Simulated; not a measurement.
# Relaxation around a Zr interstitial in BaZrO₃

A Zr interstitial in BaZrO₃, a crystal with space group Pm3̄m: neutral, in a supercell of 41 atoms. The atoms were relaxed with PBEsol.

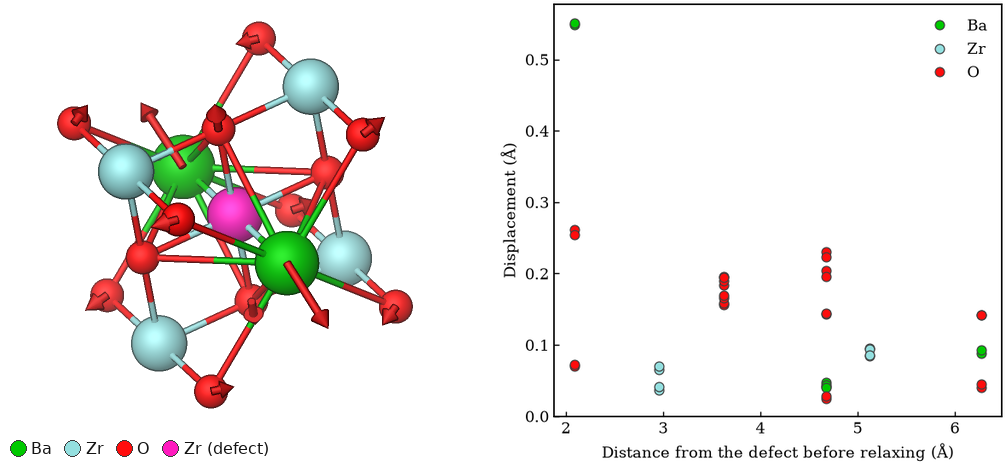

Left: the surroundings of the defect before relaxing, with arrows 3 times as long as the displacements. Right: how far each other atom moves.

The nearest neighbours of the Zr atom are two Ba and four O. Their distance from it grows from 2.09 to 2.36 Å on average. They don't all do so alike: afterwards they lie between 2.15 and 2.59 Å away. The largest displacement of another atom is 0.55 Å; beyond 4.2 Å, half the shortest distance between a defect and its periodic image, no atom moves by more than 0.24 Å.

Run time: 2.3 min on 2 threads of Arm Neoverse V2, shared host (relaxation of atoms, PBEsol, Ba8Zr9O24, 41 atoms, k-mesh 1×1×1, cutoff 420 eV).
